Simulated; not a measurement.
# Mg2Ge (Fm-3m): zone-centre modes against carrier density

Aim: how far do free carriers move the optical modes of Mg2Ge (Fm-3m)?

Main program and level: unnamed code; DFT LDA, scalar-relativistic, plane waves, PAW; PAW set soft_1.

The database entry behind the starting cell differs from later determinations by our own check (0.1 to 0.3 % short, probably kX units), so it need not match the best structure at ambient conditions.

### 1. Starting point

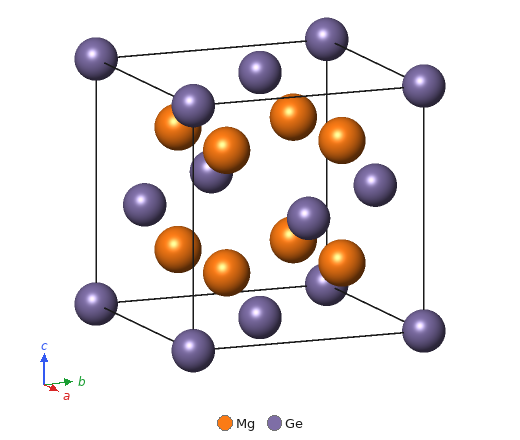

Start, viewed slightly off an axis; magnesium orange, germanium purple. This picture shows the conventional cell, with its axes. Some periodic images of atoms are drawn too.

As a file:

```cif
data_structure
_symmetry_space_group_name_H-M 'P 1'
_symmetry_Int_Tables_number 1
_cell_length_a 4.5099
_cell_length_b 4.5099
_cell_length_c 4.5099
_cell_angle_alpha 60.000
_cell_angle_beta 60.000
_cell_angle_gamma 60.000
_cell_volume 64.86
loop_
_atom_site_label
_atom_site_type_symbol
_atom_site_fract_x
_atom_site_fract_y
_atom_site_fract_z
_atom_site_occupancy
Mg1 Mg 0.25000 0.25000 0.25000 1
Mg2 Mg 0.75000 0.75000 0.75000 1
Ge3 Ge 0.00000 0.00000 0.00000 1
```

### 2. Relaxation

Harmonic phonons are second derivatives at a point where the forces vanish, and they are wanted at zero stress, so atoms and cell are relaxed first.

Contents of input.yaml:

```yaml
crystal:
  lattice:
    - [0.0, 3.189, 3.189]
    - [3.189, 0.0, 3.189]
    - [3.189, 3.189, 0.0]
  atoms:
    - { symbol: Mg, position: [0.25, 0.25, 0.25] }
    - { symbol: Mg, position: [0.75, 0.75, 0.75] }
    - { symbol: Ge, position: [0.0, 0.0, 0.0] }
kpoints:
  mp_grid: { grid: [10, 10, 10] }
hamiltonian:
  xc: lda
  pseudopotentials: { kind: paw, paw: { folder: soft_1 }, xc_functional: pbe }
scf:
  occupations: { method: gaussian, width: 0.01 }
output:
  forces: true
  stress: true
  eigenvalues: true
  write_density: true
  write_potential: true
  elf: true
  volumetric_format: npy
relax:
  adjacent_minimum: "off"
  f_tol: 0.005
  max_steps: 80
  cell: { stress_tol: 0.05 }
```

The run is started by

```bash
> dft run input.yaml --threads 8 --pin off --max-ram 16384MiB --backend cpu --events-out ev --progress --plain --runs-dir out
```

Numbers of over 12 decimals in the logs are rounded to 6 here.

Log:

```text
Engine: dft, aarch64-unknown-linux-gnu
Pseudopotentials: kind: paw
Pseudopotential: Mg, paw, valence charge 10, recommended cutoff 420 eV (normal), soft_1/Mg.paw
Pseudopotential: Ge, paw, valence charge 14, recommended cutoff 420 eV (normal), soft_1/Ge.paw
Functional definition: SPW92
  exchange = slater_x
  correlation = pw_c
Crystal: 3 atoms, lattice volume = 64.862 Å³
Basis set: ecut = 420 eV, 1243 PW (Γ)
Bands: 21, of which v1, the nominal top of the filled ones, is band 17 counted from 1 (16 counted from 0)
Symmetry: 48 space group operations
Space group: Fm-3m (ITA 225), of the structure as read, at distance tolerance 4.0e-5 Å
k-points: 47 of 1000
Non-local potential: Mg, projectors of the file, l = 0: 3, l = 1: 2, l = 2: 1
Non-local potential: Ge, projectors of the file, l = 0: 2, l = 1: 2, l = 2: 3, l = 3: 1
PAW form: soft (Blöchl's): semilocal exchange-correlation on the pseudo side does not see the compensation charge
PAW frozen core: Mg, regenerated for the run's functional, and the local potential with it (the file was generated under x = pbe(κ = 0.804, μ = 0.219515), c = pbe(β = 0.066725))
PAW frozen core: Ge, regenerated for the run's functional, and the local potential with it (the file was generated under x = pbe(κ = 0.804, μ = 0.219515), c = pbe(β = 0.066725))
PAW one-centre angular grid: Mg, 110 points (default); XC on 64 Gauss nodes
PAW one-centre angular grid: Ge, 590 points (default); XC on 64 Gauss nodes
Initial density: superposition of atomic densities (chi_scale 0.1, normalization cell, long waves kept (reshape's long-wave potential 0.00 eV rms))
Initial wavefunctions: pseudopotential atomic-orbital guess
Functional: x = slater, c = lda
SCF iter   1: F=—  HF=-8019.988565 eV  |F-HF|=—  |Δ(HF+E_count)|=         —  Δρ=3.16e-2  dr2=5.80e-1  ethr=3.10e-3  ⟨swp⟩=6.1  Hψ=4483  notcnv=0
preconditioner: auto → none  [insulator: Δε(μ)=0.389 eV  Ē_g=7.544 eV  σ=0.010 eV  W_gap=1.00  n_scr=14 (ndim 8)  ℏωp=13.0 eV  f_vac=0.000  D(μ)=0.00/eV (n_scr^D=0)  ε∞_Penn≈4.0]
SCF iter   2: F=—  HF=-8019.849553 eV  |F-HF|=—  |Δ(HF+E_count)|=   1.39e-1  Δρ=1.23e-2  dr2=7.56e-2  ethr=1.70e-3  ⟨swp⟩=2.0  Hψ=1973  notcnv=0
SCF iter   3: F=—  HF=-8019.850449 eV  |F-HF|=—  |Δ(HF+E_count)|=   8.96e-4  Δρ=2.84e-3  dr2=3.36e-3  ethr=2.22e-4  ⟨swp⟩=2.0  Hψ=1598  notcnv=0
SCF iter   4: F=—  HF=-8019.851129 eV  |F-HF|=—  |Δ(HF+E_count)|=   6.80e-4  Δρ=1.20e-3  dr2=5.37e-4  ethr=9.90e-6  ⟨swp⟩=2.5  Hψ=1629  notcnv=0
SCF iter   5: F=—  HF=-8019.851274 eV  |F-HF|=—  |Δ(HF+E_count)|=   1.44e-4  Δρ=2.89e-4  dr2=5.81e-5  ethr=1.58e-6  ⟨swp⟩=2.0  Hψ=1596  notcnv=0
SCF iter   6: F=—  HF=-8019.851247 eV  |F-HF|=—  |Δ(HF+E_count)|=   2.72e-5  Δρ=4.90e-5  dr2=1.47e-6  ethr=1.71e-7  ⟨swp⟩=2.0  Hψ=1410  notcnv=0
SCF iter   7: F=-8019.851246 eV  HF=-8019.851246 eV  |F-HF|=1.42e-8  |Δ(HF+E_count)|=   7.77e-7  Δρ=4.42e-6  dr2=1.14e-8  ethr=2.94e-10  ⟨swp⟩=6.9  Hψ=6464  notcnv=0
SCF 1 converged in 7 iterations: F = -8019.851246 eV  dr2 = 1.14e-8
  greatest PAW one-centre occupation: 1.000 electrons in one spin orbital (limit 2), on the Mg atom at site 1 (counted from 0), in its partial waves of l = 0
relax step   1: F+E_penalty+E_count = -8019.85124584 eV  Δ(F+E_penalty+E_count) = +0.000e0 eV  max|allowed force component| = 1.234e-17 eV/Å  Δτ_max = 0.0000 Å  P = -2.227 GPa  Ω = 64.862 Å³  (7 SCF iters, dr2 threshold 1.00e-7 eV, accepted)
Crystal: 3 atoms, lattice volume = 61.557 Å³
Initial density: handed on by an earlier stage of this run
Initial wavefunctions: those handed on with the density
iter 1 solved again at ethr=7.30e-6 eV; its pass at ethr=3.10e-3 eV (dr2=2.48e-3 eV) is discarded
SCF iter   1: F=—  HF=-8019.871334 eV  |F-HF|=—  |Δ(HF+E_count)|=         —  Δρ=1.70e-3  dr2=2.46e-3  ethr=7.30e-6  ⟨swp⟩=2.0  Hψ=5975  notcnv=0
preconditioner: auto → none  [insulator: Δε(μ)=0.113 eV  Ē_g=7.640 eV  σ=0.010 eV  W_gap=1.00  n_scr=14 (ndim 8)  ℏωp=13.4 eV  f_vac=0.018  D(μ)=0.00/eV (n_scr^D=0)  ε∞_Penn≈4.1]
SCF iter   2: F=—  HF=-8019.870557 eV  |F-HF|=—  |Δ(HF+E_count)|=   7.76e-4  Δρ=7.63e-4  dr2=3.62e-4  ethr=7.25e-6  ⟨swp⟩=2.0  Hψ=1259  notcnv=0
SCF iter   3: F=—  HF=-8019.870442 eV  |F-HF|=—  |Δ(HF+E_count)|=   1.15e-4  Δρ=1.53e-4  dr2=1.15e-5  ethr=1.07e-6  ⟨swp⟩=2.2  Hψ=1507  notcnv=0
SCF iter   4: F=—  HF=-8019.870439 eV  |F-HF|=—  |Δ(HF+E_count)|=   3.23e-6  Δρ=3.25e-5  dr2=6.41e-7  ethr=3.37e-8  ⟨swp⟩=2.0  Hψ=1410  notcnv=0
SCF iter   5: F=-8019.870438 eV  HF=-8019.870438 eV  |F-HF|=7.17e-8  |Δ(HF+E_count)|=   3.78e-7  Δρ=1.80e-5  dr2=9.61e-8  ethr=8.82e-10  ⟨swp⟩=10.0  Hψ=7147  notcnv=0
SCF 2 converged in 5 iterations: F = -8019.870438 eV  dr2 = 9.61e-8
  Residual-converged pass: ⟨swp⟩=1.0  Hψ=1175  notcnv=0  max |occ|·‖R‖ = 7.0e-9 eV (tolerance 1.0e-8 eV)  dr2=9.61e-8  dr2_onsite=3.98e-8  max |Δocc| = 6.3e-19
  greatest PAW one-centre occupation: 1.000 electrons in one spin orbital (limit 2), on the Mg atom at site 1 (counted from 0), in its partial waves of l = 1
relax step   2: F+E_penalty+E_count = -8019.87043830 eV  Δ(F+E_penalty+E_count) = -1.919e-2 eV  max|allowed force component| = 8.943e-17 eV/Å  Δτ_max = 0.0000 Å  P = +0.513 GPa  Ω = 61.557 Å³  energy of the carried Pulay correction = +2.147e-4 eV  (5 SCF iters, dr2 threshold 3.00e-7 eV, accepted)
Crystal: 3 atoms, lattice volume = 62.150 Å³
iter 1 solved again at ethr=2.81e-7 eV; its pass at ethr=3.10e-3 eV (dr2=9.54e-5 eV) is discarded
SCF iter   1: F=—  HF=-8019.871307 eV  |F-HF|=—  |Δ(HF+E_count)|=         —  Δρ=3.25e-4  dr2=8.91e-5  ethr=2.81e-7  ⟨swp⟩=2.4  Hψ=5444  notcnv=0
preconditioner: auto → none  [insulator: Δε(μ)=0.097 eV  Ē_g=7.586 eV  σ=0.010 eV  W_gap=1.00  n_scr=14 (ndim 8)  ℏωp=13.3 eV  f_vac=0.024  D(μ)=0.00/eV (n_scr^D=0)  ε∞_Penn≈4.1]
SCF iter   2: F=—  HF=-8019.871279 eV  |F-HF|=—  |Δ(HF+E_count)|=   2.81e-5  Δρ=1.41e-4  dr2=1.29e-5  ethr=2.62e-7  ⟨swp⟩=1.7  Hψ=1093  notcnv=0
SCF iter   3: F=—  HF=-8019.871275 eV  |F-HF|=—  |Δ(HF+E_count)|=   4.57e-6  Δρ=2.45e-5  dr2=3.55e-7  ethr=3.80e-8  ⟨swp⟩=2.0  Hψ=1039  notcnv=0
SCF iter   4: F=-8019.871274 eV  HF=-8019.871274 eV  |F-HF|=1.63e-9  |Δ(HF+E_count)|=   7.22e-8  Δρ=5.72e-6  dr2=7.80e-9  ethr=8.82e-10  ⟨swp⟩=8.9  Hψ=6014  notcnv=0
SCF 3 converged in 4 iterations: F = -8019.871274 eV  dr2 = 7.80e-9
relax step   3: F+E_penalty+E_count = -8019.87127446 eV  Δ(F+E_penalty+E_count) = -8.362e-4 eV  max|allowed force component| = 1.326e-16 eV/Å  Δτ_max = 0.0000 Å  P = -0.035 GPa  Ω = 62.150 Å³  energy of the carried Pulay correction = +1.754e-4 eV  (4 SCF iters, dr2 threshold 3.00e-7 eV, accepted)
Initial wavefunctions: pseudopotential atomic-orbital guess (no wavefunctions were taken with the density)
iter 1 solved again at ethr=3.75e-8 eV; its pass at ethr=3.10e-3 eV (dr2=1.28e-5 eV) is discarded
SCF iter   1: F=—  HF=-8019.871088 eV  |F-HF|=—  |Δ(HF+E_count)|=         —  Δρ=1.51e-5  dr2=3.20e-8  ethr=3.75e-8  ⟨swp⟩=4.2  Hψ=7597  notcnv=0
preconditioner: auto → none  [insulator: Δε(μ)=0.101 eV  Ē_g=7.587 eV  σ=0.010 eV  W_gap=1.00  n_scr=14 (ndim 8)  ℏωp=13.3 eV  f_vac=0.024  D(μ)=0.00/eV (n_scr^D=0)  ε∞_Penn≈4.1]
SCF iter   2: F=—  HF=-8019.871090 eV  |F-HF|=—  |Δ(HF+E_count)|=   1.49e-6  Δρ=1.21e-5  dr2=3.92e-8  ethr=9.42e-11  ⟨swp⟩=2.8  Hψ=1918  notcnv=0
SCF iter   3: F=—  HF=-8019.871090 eV  |F-HF|=—  |Δ(HF+E_count)|=   2.69e-9  Δρ=3.28e-6  dr2=3.80e-9  ethr=9.42e-11  ⟨swp⟩=2.0  Hψ=1410  notcnv=0
SCF iter   4: F=—  HF=-8019.871090 eV  |F-HF|=—  |Δ(HF+E_count)|=   1.48e-9  Δρ=5.08e-7  dr2=8.20e-11  ethr=1.12e-11  ⟨swp⟩=2.0  Hψ=1410  notcnv=0
SCF iter   5: F=-8019.871090 eV  HF=-8019.871090 eV  |F-HF|=2.73e-12  |Δ(HF+E_count)|=  1.18e-11  Δρ=7.87e-8  dr2=2.09e-12  ethr=1.00e-12  ⟨swp⟩=5.2  Hψ=3999  notcnv=0
SCF 4 converged in 5 iterations: F = -8019.871090 eV  dr2 = 2.09e-12
relax step   4: F+E_penalty+E_count = -8019.87108954 eV  Δ(F+E_penalty+E_count) = +1.849e-4 eV  max|allowed force component| = 8.943e-17 eV/Å  Δτ_max = 0.0000 Å  P = -0.034 GPa  Ω = 62.150 Å³  stress off target by 3.42e-2 GPa  SCF on the basis re-selected at this cell (its energy is not comparable with the rows above)  (5 SCF iters)
basis re-selected at this cell: Δ(F+E_penalty+E_count) = +1.849e-4 eV, ΔP = +0.001 GPa vs the last step (what re-selecting the basis moved, of the pressure what is left beyond the Pulay correction that the steps carried, after the strain that the cell walked since its last selection, with what the two solves' SCF thresholds leave and, on support functions, any second-order correction that the steps lacked; it is no measure of the basis error at this ecutwfc). The dense FFT grid was sized anew with the basis: this SCF ran on 30×30×30 points, the steps before it on 32×32×32, so part of this shift can come from that change (see relax.cell in the input reference). [rest of the remark cut]
SCF converged after 5 iterations
Free energy (F): -8019.871090 eV
Harris-Foulkes:  -8019.871090 eV  (|F-HF|=2.73e-12)
Internal energy: -8019.871090 eV  (E = F + TS)
E sigma→0 (E₀):  -8019.871090 eV
Fermi energy:    7.109862 eV
--- Per-component energies (eV) ---
  E_band       = -844.742136
  E_kinetic    = 235.870560
  E_local      = -5642.636041  (includes V_loc(G=0)·N_el)
  E_nonlocal   = 612.228267
  E_hartree    = 2234.679888
  E_xc         = -125.217708
  E_vxc        = -135.528847  (∫ρ·V_xc dr)
  E_paw        = -2494.280029  (= ΣΔE_a)
  E_vpaw       = -384.035606  (= ΣTr[D̂ρ^β])
  E_aug_tail   = -0.000237  (compensation charges beyond the density's cutoff)
  E_ewald      = -2842.725075
  E_core_change = 2.209285  (= ΣΔE_core)
  E_smearing   = -0.000000  (= −TS)
  E_closure    = 0.000000  (closes the sum)
  Σ components = -8019.871090   (vs F -8019.871090, Δ=0.00e0)
--- Forces (eV/Å), atoms counted from 1 ---
  atom   1  Mg     0.00000000     0.00000000     0.00000000
  atom   2  Mg    -0.00000000    -0.00000000    -0.00000000
  atom   3  Ge     0.00000000    -0.00000000    -0.00000000
  max |Σ_I F_I| component: 3.70e-17 eV/Å
--- Stress (GPa, compression-positive) ---
       -0.034167       0.000000       0.000000
        0.000000      -0.034167      -0.000000
        0.000000      -0.000000      -0.034167
  P = ⅓ Tr σ = -0.0342 GPa (-0.342 kbar)
--- Band table (eV; the first three rows and the last of 47) ---
  k-point 0: bands = [... 13 lower, -2.9169, 7.0594, 7.0594, 7.0594, 8.2149, 9.9541, 9.9541, 9.9541]
  k-point 1: bands = [... 13 lower, -2.8297, 6.0457, 6.9512, 6.9512, 8.7628, 10.1499, 10.1499, 10.2361]
  k-point 2: bands = [... 13 lower, -2.5785, 4.6454, 6.7216, 6.7216, 8.6952, 10.4245, 10.4245, 11.3702]
  k-point 46: bands = [... 13 lower, -1.1051, 2.9773, 3.6547, 4.3201, 9.3196, 10.0087, 11.5163, 11.9507]
--- Relaxed structure (3 steps of the walk, 3 accepted, 1 SCFs on fresh bases) ---
  F+E_penalty+E_count = -8019.87108954 eV   max|allowed force component| = 8.943e-17 eV/Å   (the final SCF, on the basis selected at the relaxed cell)
  cell:  # Å, volume = 62.1498 Å³
    - [0, 3.143909, 3.143909]
    - [3.143909, 0, 3.143909]
    - [3.143909, 3.143909, 0]
  atoms:
    - { symbol: Mg, position: [0.25, 0.25, 0.25] }
    - { symbol: Mg, position: [0.750000, 0.750000, 0.750000] }
    - { symbol: Ge, position: [0, 0, 0] }
```

Run time: 2.5 s. Hardware: 8 threads of Arm Neoverse V1, shared host; peak memory 0.34 GiB; 16 s of CPU time.

Relaxation path:

```csv
step,energy less that of the first step (eV),largest force component (eV/Å),pressure (GPa),volume (Å³)
1,0.0000,0.0000,-2.23,64.86
2,-0.0192,0.0000,0.51,61.56
3,-0.0200,0.0000,-0.04,62.15
4*,-0.0198,0.0000,-0.03,62.15
```

Relaxation steps marked * repeat the geometry before them on a plane-wave basis chosen anew for their cell, so energy and pressure can jump there.

The run keeps the 48 symmetry operations that it works with, so distortions that break them were not tested.

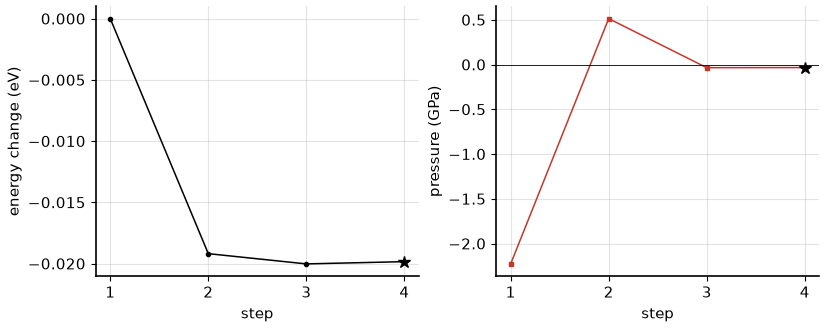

Energy and pressure along the relaxation. Stars mark steps on a basis chosen anew.

```csv
"conventional cell, symmetrised",before,after,change
a (Å),6.378,6.288,-1.4 %
b (Å),6.378,6.288,-1.4 %
c (Å),6.378,6.288,-1.4 %
volume (Å³/atom),21.62,20.72,-4.2 %
```

Final coordinates:

```xyz
3
Lattice="0.0000 3.1439 3.1439 3.1439 0.0000 3.1439 3.1439 3.1439 0.0000" Properties=species:S:1:pos:R:3 pbc="T T T"
Mg    1.5720    1.5720    1.5720
Mg    4.7159    4.7159    4.7159
Ge    0.0000    0.0000    0.0000
```

Numbers from this step:

```yaml
pressure: -0.03417 GPa
gap_on_the_k_mesh: 0.1009 eV
volume_per_atom: 20.72 Å³
```

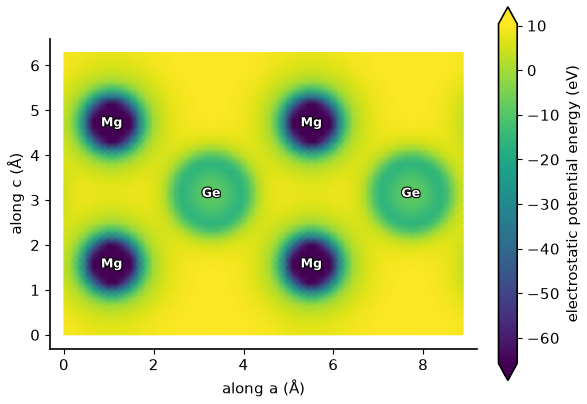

Electrostatic potential energy in the ac plane of a cell with a along [110], b along [-110] and c along [001] of the cube at fractional y = 0.000, with atoms of Mg and Ge within 0.2 Å of it. With pseudopotentials it is smooth inside the atoms' cores, unlike the true potential. The map starts off the cell's origin, so that atoms lie inside it.

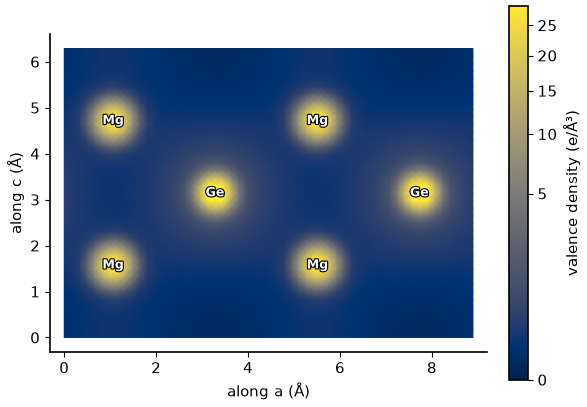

Valence density in the ac plane of a cell with a along [110], b along [-110] and c along [001] of the cube at fractional y = 0.000, with atoms of Mg and Ge within 0.2 Å of it. It is the smooth field of the valence electrons, not physical close to the nuclei. The map starts off the cell's origin, so that atoms lie inside it. The colour scale is stretched toward low values.

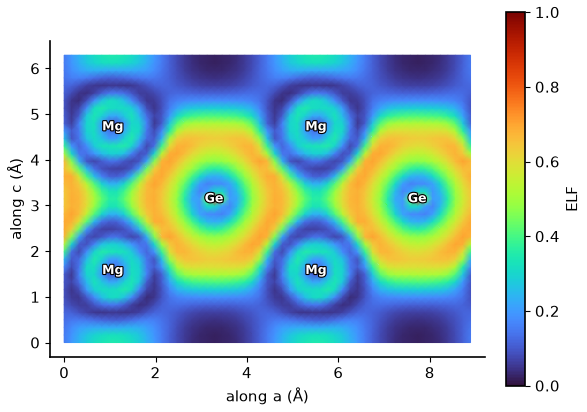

ELF in the ac plane of a cell with a along [110], b along [-110] and c along [001] of the cube at fractional y = 0.000, with atoms of Mg and Ge within 0.2 Å of it. It is the smooth field of the valence electrons, not physical close to the nuclei. The map starts off the cell's origin, so that atoms lie inside it.

In this step the volume went from 21.62 to 20.72 Å³/atom.

### 3. Tight relaxation

Phonons need small forces and stress, so the relaxation is finished with tight tolerances on 12×12×12 k points.

input.yaml, the sections that differ from step 2:

```yaml
crystal:
  lattice:
    - [0.0, 3.1439093453, 3.1439093453]
    - [3.1439093453, 0.0, 3.1439093453]
    - [3.1439093453, 3.1439093453, 0.0]
  atoms:
    - { symbol: Mg, position: [0.25, 0.25, 0.25] }
    - { symbol: Mg, position: [0.75, 0.75, 0.75] }
    - { symbol: Ge, position: [0.0, 0.0, 0.0] }
kpoints:
  mp_grid: { grid: [12, 12, 12] }
output:
  forces: true
  stress: true
  eigenvalues: true
relax:
  adjacent_minimum: "off"
  f_tol: 0.001
  max_steps: 60
  cell: { stress_tol: 0.01 }
# hamiltonian, scf: as in step 2
```

Log:

```text
[...]
Crystal: 3 atoms, lattice volume = 62.150 Å³
Basis set: ecut = 420 eV, 1243 PW (Γ)
Bands: 21, of which v1, the nominal top of the filled ones, is band 17 counted from 1 (16 counted from 0)
Symmetry: 48 space group operations
[...]
k-points: 72 of 1728
[...]
k-point 71: bands = [... 13 lower, -1.0980, 3.2921, 3.2921, 4.2735, 9.8721, 10.8976, 10.9545, 10.9545]
--- Relaxed structure (2 steps of the walk, 2 accepted, 1 SCFs on fresh bases) ---
[...]
cell:  # Å, volume = 62.1134 Å³
    - [0, 3.143295, 3.143295]
    - [3.143295, 0, 3.143295]
    - [3.143295, 3.143295, 0]
  atoms:
    - { symbol: Mg, position: [0.25, 0.25, 0.25] }
    - { symbol: Mg, position: [0.75, 0.75, 0.75] }
    - { symbol: Ge, position: [0, 0, 0] }
[key lines of the parts left out:]
SCF converged after 4 iterations
Free energy (F): -8019.871921 eV
Fermi energy:    7.114964 eV
P = ⅓ Tr σ = 0.0042 GPa (0.042 kbar)
```

The job ended after 2.4 s (8 threads; peak memory 0.38 GiB; 16 s of CPU time).

Little changed from the start: no atom moved by 0.005 Å and no cell edge by 0.1 %.

This step gave:

```yaml
pressure: 0.004245 GPa
gap_on_the_k_mesh: 0.1010 eV
volume_per_atom: 20.70 Å³
```

The forces vanish by symmetry and the pressure is 0.004 GPa, within the tolerances set. The cell now holds 20.70 Å³/atom.

### 4. Ground state of a member: no carriers

The cell of the neutral crystal is kept with no carriers. The bands are sampled on 30×30×30 points with Fermi-Dirac filling of 0.03 eV.

input.yaml, the sections that differ from step 3:

```yaml
crystal:
  lattice:
    - [0.0, 3.1432951139, 3.1432951139]
    - [3.1432951139, 0.0, 3.1432951139]
    - [3.1432951139, 3.1432951139, 0.0]
  atoms:
    - { symbol: Mg, position: [0.25, 0.25, 0.25] }
    - { symbol: Mg, position: [0.75, 0.75, 0.75] }
    - { symbol: Ge, position: [0.0, 0.0, 0.0] }
kpoints:
  mp_grid: { grid: [30, 30, 30] }
scf:
  occupations: { method: fermi_dirac, width: 0.03 }
# hamiltonian, output: as in step 3
# relax: removed
```

Log:

```text
[...]
Crystal: 3 atoms, lattice volume = 62.113 Å³
Basis set: ecut = 420 eV, 1243 PW (Γ)
Bands: 21, of which v1, the nominal top of the filled ones, is band 17 counted from 1 (16 counted from 0)
Symmetry: 48 space group operations
[...]
k-points: 752 of 27000
[...]
SCF iter   1: F=—  HF=-8020.018321 eV  |F-HF|=—  |Δ(HF+E_count)|=         —  Δρ=3.28e-2  dr2=5.95e-1  ethr=3.10e-3  ⟨swp⟩=6.1  Hψ=71999  notcnv=0
[...]
SCF iter   7: F=-8019.872209 eV  HF=-8019.872209 eV  |F-HF|=1.99e-8  |Δ(HF+E_count)|=   9.64e-7  Δρ=3.99e-6  dr2=1.04e-8  ethr=2.94e-10  ⟨swp⟩=3.2  Hψ=65597  notcnv=0
SCF 1 converged in 7 iterations: F = -8019.872209 eV  dr2 = 1.04e-8
[...]
SCF converged after 7 iterations
Free energy (F): -8019.872209 eV
[...]
Internal energy: -8019.872117 eV  (E = F + TS)
E sigma→0 (E₀):  -8019.872163 eV
Entropy (-TS):   -0.000091 eV (-0.030 meV/atom)
Fermi energy:    7.142805 eV
[...]
--- Stress (GPa, compression-positive) ---
        0.006409       0.000000      -0.000000
        0.000000       0.006409       0.000000
       -0.000000      -0.000000       0.006409
  P = ⅓ Tr σ = 0.0064 GPa (0.064 kbar)
--- Band table (eV; the first three rows and the last of 752) ---
  k-point 0: bands = [... 13 lower, -2.9147, 7.0641, 7.0641, 7.0641, 8.2233, 9.9609, 9.9609, 9.9609]
  k-point 1: bands = [... 13 lower, -2.9049, 6.8864, 7.0509, 7.0509, 8.3598, 9.9786, 9.9852, 9.9852]
  k-point 2: bands = [... 13 lower, -2.8758, 6.5018, 7.0133, 7.0133, 8.6021, 10.0543, 10.0543, 10.0556]
  k-point 751: bands = [... 13 lower, -1.0989, 3.1816, 3.4085, 4.2790, 9.7821, 10.6336, 10.9962, 11.2824]
```

Run time: 6.2 s. Hardware: 8 threads; peak memory 0.91 GiB; 47 s of CPU time.

Reading the cycles: dr2 is the Hartree energy of the density residual (eV), the measure of convergence; HF is the Harris–Foulkes estimate of the energy, which meets the free energy F at convergence.

The forces vanish by symmetry.

(Part 1 of 2 ends here.)

[Logs are printed without paths, hosts, clocks, repeated set-up lines and the standing remarks that a program may print on its own settings, such as how far it seeks lower states.]

[Hosts, paths, dates, database ids (printed as entryN), source tags and the programs' standing remarks are cut or masked in the printed files.]
